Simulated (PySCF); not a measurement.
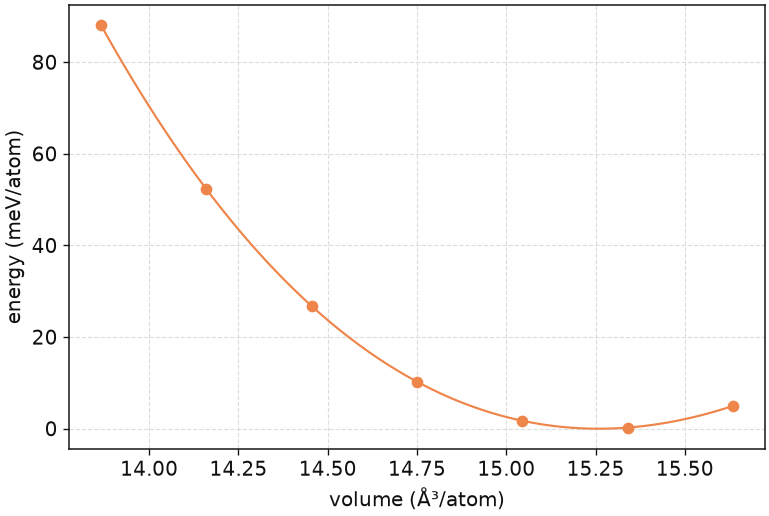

The plot gives the computed energy against volume for Pd, space group Fm-3m (No. 225).

Starting cell:
```cif
data_structure
_symmetry_space_group_name_H-M 'P 1'
_symmetry_Int_Tables_number 1
_cell_length_a 2.7528
_cell_length_b 2.7528
_cell_length_c 2.7528
_cell_angle_alpha 60.000
_cell_angle_beta 60.000
_cell_angle_gamma 60.000
_cell_volume 14.75
loop_
_atom_site_label
_atom_site_type_symbol
_atom_site_fract_x
_atom_site_fract_y
_atom_site_fract_z
_atom_site_occupancy
Pd1 Pd 0.00000 0.00000 0.00000 1
```

How it was computed, with PySCF 2.14.0: periodic DFT in Gaussian orbitals, no spin polarisation; energies at scaled volumes of the given cell, shape and fractions fixed, counted from the fit's minimum, third-order Birch-Murnaghan fit. Level: PBE with D4.

| setting | value |
| --- | --- |
| k mesh | 5×5×5 |
| occupations | Fermi–Dirac |
| smearing width | 0.05 eV |
| potentials | DZVP MOLOPT SR/GTH PBE |
| density cutoff | 102 Ha |
| program settings | basis Pd DZVP-MOLOPT-SR-GTH-q18 |

This calculation gives: equilibrium volume 15.26 Å³/atom and bulk modulus 181 GPa.

Now the level changes from PBE with D4 to PBE with D3(OP). What happens?

The equilibrium volume hardly changes (15.26 and 15.27 Å³/atom) and the bulk modulus falls from 181 to 173 GPa (−4.4 %).

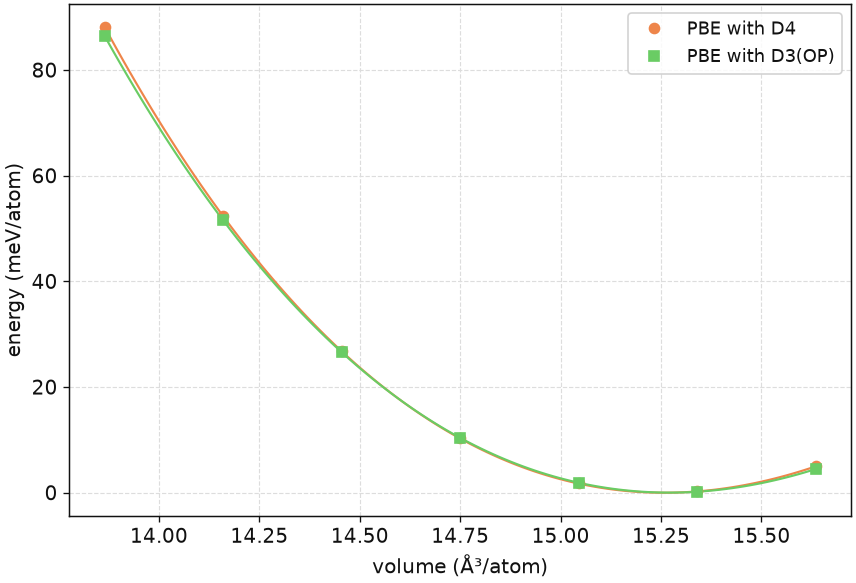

The two results together.

For both, limits of the calculation: coarse k mesh.

V0 and the bulk modulus come from third-order Birch–Murnaghan fits.

Run time: the PySCF run behind this needed 1.8 min on 4 threads of Intel Xeon 6975P-C (Granite Rapids). The host was shared with other jobs.
